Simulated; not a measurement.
WSe$_{2}$: single-point calculation

The run: single-point calculation of WSe$_{2}$ (6 atoms in the cell). Method and program: DFT, r2SCAN, PAW with the program's default frozen-core files, scalar-relativistic; levels at fixed fractional wave vectors of a strained or displaced cell, no spin polarisation.

The structure derives from an entry of the Crystallography Open Database. It belongs to a series of runs on one base structure; here: film at in-plane strain +0.01. Figures and captions count atoms from 1; the log counts them from 0 in places.

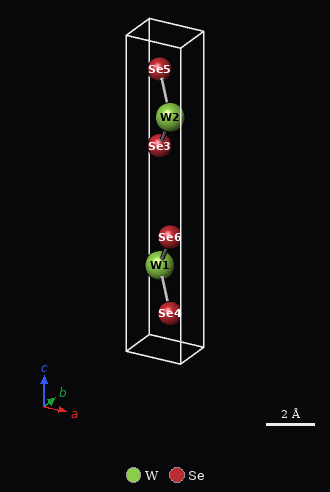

Figure 1. The input geometry (ball-and-stick view of the cell of the calculation, seen slightly off an axis; atoms are numbered from 1 in the order of the input). Near neighbours in the crystal (not all of them lie inside the picture): W has 6 Se at 2.54 Å; Se has 3 W at 2.54 Å.

**Input**
```yaml
crystal:
  lattice:
    - [3.34840779015, 0.0, 0.0]
    - [-1.67420389507, 2.8998062085, 0.0]
    - [0.0, 0.0, 13.63865222778]
  atoms:
    - { symbol: W, position: [0.333333333333, 0.666666666667, 0.25] }
    - { symbol: W, position: [0.666666666667, 0.333333333333, 0.75] }
    - { symbol: Se, position: [0.333333333333, 0.666666666667, 0.629002007596] }
    - { symbol: Se, position: [0.666666666667, 0.333333333333, 0.129002007596] }
    - { symbol: Se, position: [0.333333333333, 0.666666666667, 0.870997992404] }
    - { symbol: Se, position: [0.666666666667, 0.333333333333, 0.370997992404] }
kpoints:
  mp_grid: { grid: [6, 6, 2] }
scf:
  occupations: { method: fixed }
  convergence: { dr2_threshold: 1.0e-10 }
hamiltonian:
  xc: r2scan
  pseudopotentials: { kind: paw }
output:
  forces: true
  stress: true
  eigenstates:
    kpoints:
      - [0.0, 0.0, 0.0]
      - [-0.357730534, 0.178865265, -2.0e-09]
      - [-0.178865268, -0.178865265, -2.0e-09]
      - [-0.178865268, 0.357730534, -2.0e-09]
      - [-0.666666667, 0.333333333, 0.0]
      - [0.0, 0.0, -0.5]
      - [-0.5, 0.0, 0.0]
      - [-0.5, 0.5, 0.0]
      - [0.0, -0.5, 0.0]
      - [-0.5, 0.0, -0.5]
      - [-0.5, 0.5, -0.5]
      - [0.0, -0.5, -0.5]
  eigenvalues: true
```

Hardware: 1 thread of Arm Neoverse V1, 24 GiB of memory available, shared host.

Run as:
```bash
dft run input.yaml --threads 1 --pin off --max-ram 3072MiB --backend cpu --events-out ev --progress --plain --runs-dir out
```

**The program's output**
```
Engine: dft, aarch64-unknown-linux-gnu
Pseudopotentials: kind: paw
Pseudopotential: W, paw, valence charge 14, recommended cutoff 500 eV (meta_gga), W.paw
Pseudopotential: Se, paw, valence charge 16, recommended cutoff 500 eV (meta_gga), Se.paw
Functional definition: r2SCAN
  parameter k0 = 0.174
  parameter k1 = 0.065
  parameter a1 = 4.9479
  exchange = r2scan_x(k0 = k0, k1 = k1, a1 = a1)
  correlation = r2scan_c
Crystal: 6 atoms, lattice volume = 132.428 Å³
Basis set: ecut = 500 eV, 3337 PW (Γ), exchange–correlation on 100×100×400 points (64 copies of the dense FFT grid, shifted against one another)
Bands: 56, of which v1, the nominal top of the filled ones, is band 46 counted from 1 (45 counted from 0)
Symmetry: 24 space group operations
Space group: P63/mmc (ITA 194), of the structure as read, at distance tolerance 5.1e-5 Å
k-points: 14 of 72
Non-local potential: W, projectors of the file, l = 0: 3, l = 1: 2, l = 2: 2, l = 3: 1
Non-local potential: Se, projectors of the file, l = 0: 2, l = 1: 2, l = 2: 3, l = 3: 1
PAW form: soft (Blöchl's): semilocal exchange-correlation on the pseudo side does not see the compensation charge
PAW frozen core: W, regenerated for the run's functional (the file was generated under x = pbe(κ = 0.804, μ = 0.2195149727645171), c = pbe(β = 0.06672455060314922))
PAW frozen core: Se, regenerated for the run's functional (the file was generated under x = pbe(κ = 0.804, μ = 0.2195149727645171), c = pbe(β = 0.06672455060314922))
PAW one-centre angular grid: W, 590 points (default); XC on 160 Gauss nodes
PAW one-centre angular grid: Se, 590 points (default); XC on 160 Gauss nodes
Initial density: superposition of atomic densities (neutral atoms: chi_scale 0, normalization atom), corrected by the library's trained network
Initial wavefunctions: pseudopotential atomic-orbital guess
Functional: x = r2scan, c = r2scan; τ floored in thin density (d = 2e-4 eV/Å³)
SCF iter   1: F=—  HF=-42710.634857 eV  |F-HF|=—  |Δ(HF+E_count)|=         —  Δρ=5.32e-3  dr2=2.38e-2  dr2_τ=8.31e-2  ethr=1.77e-3  ⟨swp⟩=4.9  Hψ=2458  notcnv=0  defer=93
preconditioner: auto → Resta (q_TF=auto, 2.568 Å⁻¹)  ε∞=5.3  [insulator: Δε(μ)=1.237 eV  Ē_g=9.306 eV  n_scr=40 (ndim 8)  ℏωp=19.4 eV  f_vac=0.123  ε∞_Penn≈5.3]
SCF iter   2: F=—  HF=-42710.750161 eV  |F-HF|=—  |Δ(HF+E_count)|=   1.15e-1  Δρ=3.51e-3  dr2=7.04e-3  dr2_τ=9.84e-4  ethr=2.59e-5  ⟨swp⟩=2.9  Hψ=1584  notcnv=0  defer=108
SCF iter   3: F=—  HF=-42710.758335 eV  |F-HF|=—  |Δ(HF+E_count)|=   8.17e-3  Δρ=1.33e-3  dr2=1.17e-3  dr2_τ=9.63e-5  ethr=7.65e-6  ⟨swp⟩=2.0  Hψ=979  notcnv=0  defer=110
SCF iter   4: F=—  HF=-42710.759681 eV  |F-HF|=—  |Δ(HF+E_count)|=   1.35e-3  Δρ=1.55e-4  dr2=3.49e-5  dr2_τ=2.01e-6  ethr=1.27e-6  ⟨swp⟩=2.0  Hψ=1111  notcnv=0  defer=110
SCF iter   5: F=—  HF=-42710.759692 eV  |F-HF|=—  |Δ(HF+E_count)|=   1.18e-5  Δρ=8.08e-5  dr2=2.07e-5  dr2_τ=1.24e-6  ethr=3.79e-8  ⟨swp⟩=2.1  Hψ=1315  notcnv=0  defer=56
SCF iter   6: F=—  HF=-42710.759693 eV  |F-HF|=—  |Δ(HF+E_count)|=   3.55e-7  Δρ=3.53e-5  dr2=3.24e-6  dr2_τ=5.48e-8  ethr=2.25e-8  ⟨swp⟩=2.0  Hψ=804  notcnv=0  defer=41
SCF iter   7: F=—  HF=-42710.759678 eV  |F-HF|=—  |Δ(HF+E_count)|=   1.52e-5  Δρ=8.55e-6  dr2=1.95e-7  dr2_τ=4.16e-9  ethr=3.52e-9  ⟨swp⟩=2.0  Hψ=999  notcnv=0  defer=41
SCF iter   8: F=—  HF=-42710.759678 eV  |F-HF|=—  |Δ(HF+E_count)|=   6.15e-8  Δρ=1.48e-6  dr2=3.90e-9  dr2_τ=1.61e-10  ethr=2.12e-10  ⟨swp⟩=2.0  Hψ=997  notcnv=0  defer=41
SCF iter   9: F=—  HF=-42710.759678 eV  |F-HF|=—  |Δ(HF+E_count)|=   3.46e-9  Δρ=3.56e-7  dr2=1.97e-10  dr2_τ=1.16e-11  ethr=4.24e-12  ⟨swp⟩=2.0  Hψ=997  notcnv=0  defer=41
SCF iter  10: F=-42710.759678 eV  HF=-42710.759678 eV  |F-HF|=0.00e0  |Δ(HF+E_count)|=  2.62e-10  Δρ=8.83e-8  dr2=9.57e-12  dr2_τ=9.44e-13  ethr=1.00e-12  ⟨swp⟩=12.1  Hψ=3235  notcnv=0
SCF 1 converged in 10 iterations: F = -42710.759678 eV  dr2 = 9.57e-12
  greatest PAW one-centre occupation: 1.000 electrons in one spin orbital (limit 2), on the Se atom at site 5 (counted from 0), in its partial waves of l = 2
```

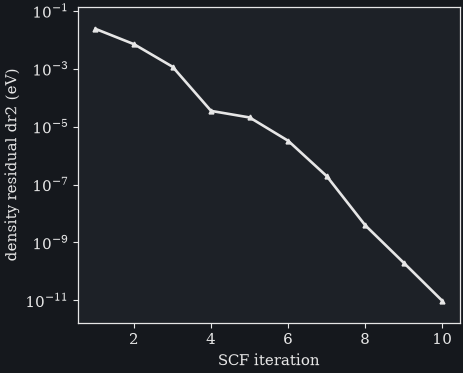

Figure 2. Convergence of the self-consistent field: density residual dr2 against the SCF iteration. The residual falls at every step.

```
NSCF: frozen V_eff on 12 k-points
SCF converged after 10 iterations
Free energy (F): -42710.759678 eV
Harris-Foulkes:  -42710.759678 eV  (|F-HF|=0.00e0)
Internal energy: -42710.759678 eV  (E = F + TS)
E sigma→0 (E₀):  -42710.759678 eV
Fermi energy:    11.291323 eV
--- Per-component energies (eV) ---
  E_band       = -1899.752801
  E_kinetic    = 1377.478559
  E_local      = -12720.845504  (includes V_loc(G=0)·N_el)
  E_nonlocal   = -2376.351347
  E_hartree    = 6078.397309
  E_xc         = -891.616330
  E_vxc        = -943.214317  (∫ρ·V_xc dr)
  E_paw        = -24887.608056  (= ΣΔE_a)
  E_vpaw       = 558.829963  (= ΣTr[D̂ρ^β])
  E_aug_tail   = -0.000938  (compensation charges beyond the density's cutoff)
  E_vtau       = 47.555941  (kinetic-family band-sum trace: ∫τ·v_τ [+ j·A + Jᵃ·Aᵃ] dr)
  E_ewald      = -9281.978391
  E_core_change = -8.234979  (= ΣΔE_core)
  E_smearing   = -0.000000  (= −TS)
  E_closure    = -0.000000  (closes the sum)
  Σ components = -42710.759678   (vs F -42710.759678, Δ=0.00e0)
--- Forces (eV/Å), atoms counted from 1 ---
  atom   1  W      0.00000000    -0.00000000     0.00000000
  atom   2  W     -0.00000000     0.00000000     0.00000000
  atom   3  Se    -0.00000000    -0.00000000     0.00041878
  atom   4  Se    -0.00000000    -0.00000000     0.00041878
  atom   5  Se    -0.00000000     0.00000000    -0.00041878
  atom   6  Se    -0.00000000    -0.00000000    -0.00041878
  max |Σ_I F_I| component: 1.04e-17 eV/Å
--- Stress (GPa, compression-positive) ---
       -2.198559      -0.000000       0.000000
       -0.000000      -2.198559       0.000000
        0.000000       0.000000       0.008328
  P = ⅓ Tr σ = -1.4629 GPa (-14.629 kbar)
--- Band table (eV; the first three rows and the last of 14) ---
  k-point 0: bands = ["-64.9711", "-64.9711", "-37.3928", "-37.3928", "-37.3928", "-37.3928", "-37.3920", "-37.3920", "-37.3920", "-37.3920", "-37.3598", "-37.3598", "-37.3598", "-37.3598", "-37.3583", "-37.3583", "-37.3583", "-37.3583", "-37.3451", "-37.3450", "-37.3423", "-37.3422", "-28.5763", "-28.5763", "-28.4976", "-28.4976", "-28.4976", "-28.4976", "-4.3708", "-4.2546", "-3.0446", "-2.8389", "4.3277", "5.0194", "8.0818", "8.3647", "8.3647", "8.3733", "8.3733", "9.5092", "9.5092", "9.5349", "9.5349", "9.8529", "10.4845", "11.2913", "13.9689", "13.9689", "13.9918", "13.9918", "14.1315", "14.1315", "14.2327", "14.2327", "15.9674", "16.6061"]
  k-point 1: bands = ["-64.9711", "-64.9711", "-37.3928", "-37.3928", "-37.3928", "-37.3928", "-37.3920", "-37.3920", "-37.3920", "-37.3920", "-37.3598", "-37.3598", "-37.3598", "-37.3598", "-37.3583", "-37.3583", "-37.3583", "-37.3583", "-37.3450", "-37.3450", "-37.3422", "-37.3422", "-28.5763", "-28.5763", "-28.4976", "-28.4976", "-28.4976", "-28.4976", "-4.3165", "-4.3165", "-2.9387", "-2.9387", "4.6348", "4.6348", "8.3690", "8.3690", "8.3690", "8.3690", "8.8271", "8.8271", "9.5221", "9.5221", "9.5221", "9.5221", "11.0634", "11.0634", "13.9763", "13.9763", "13.9763", "13.9763", "14.1860", "14.1860", "14.1860", "14.1860", "16.3040", "16.3040"]
  k-point 2: bands = ["-64.9689", "-64.9689", "-37.3925", "-37.3925", "-37.3922", "-37.3922", "-37.3917", "-37.3917", "-37.3910", "-37.3910", "-37.3600", "-37.3600", "-37.3600", "-37.3599", "-37.3590", "-37.3589", "-37.3584", "-37.3584", "-37.3446", "-37.3445", "-37.3418", "-37.3416", "-28.5651", "-28.5651", "-28.5505", "-28.5505", "-28.5099", "-28.5099", "-3.9747", "-3.8612", "-2.8468", "-2.6630", "4.8219", "5.5016", "7.3157", "7.3473", "7.5510", "8.2448", "8.7229", "8.7451", "8.9271", "8.9623", "9.3642", "10.0471", "10.3887", "10.6959", "13.1244", "13.5863", "13.6810", "13.6979", "13.8131", "13.8814", "14.5391", "14.6377", "17.4739", "18.1561"]
  k-point 13: bands = ["-64.9611", "-64.9611", "-37.3912", "-37.3912", "-37.3899", "-37.3899", "-37.3897", "-37.3897", "-37.3895", "-37.3895", "-37.3618", "-37.3618", "-37.3604", "-37.3604", "-37.3594", "-37.3594", "-37.3594", "-37.3594", "-37.3431", "-37.3431", "-37.3399", "-37.3399", "-28.6556", "-28.6556", "-28.6296", "-28.6296", "-28.5257", "-28.5257", "-2.1162", "-2.1162", "-1.9139", "-1.9139", "5.5011", "5.5011", "5.5787", "5.5787", "6.5274", "6.5274", "6.9678", "6.9678", "7.6986", "7.6986", "8.5928", "8.5928", "10.9641", "10.9641", "12.4939", "12.4939", "14.0811", "14.0811", "14.6021", "14.6021", "15.9100", "15.9100", "17.6261", "17.6261"]
```

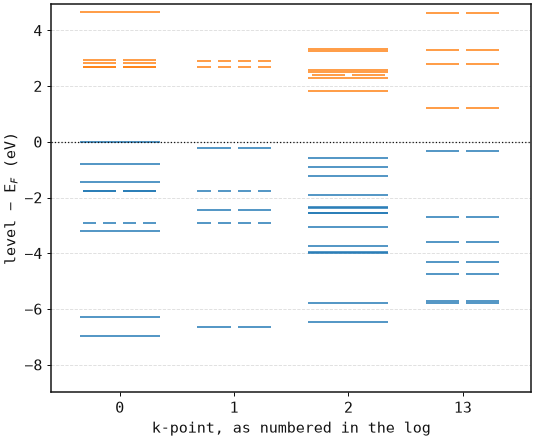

Figure 3. Kohn–Sham levels near the Fermi level (dotted) at the few k-points that the log prints; levels within 0.02 eV of each other stand side by side. Among these points the highest filled and lowest empty levels are 1.20 eV apart, which is the gap on the mesh.

**Results in brief**

- outcome: converged
- space group (tolerance 0.01 Å): P6₃/mmc (194)
- electrons treated: 92
- free energy: −42710.7597 eV
- Fermi energy: 11.291 eV
- gap on the k-point mesh: 1.20 eV
- pressure: −1.46 GPa
- largest force (length of the vector): under 0.001 eV/Å
- wall time: 23 s
- peak memory: 0.68 GiB

**Remarks**

Spin–orbit coupling is left out, which matters for W.
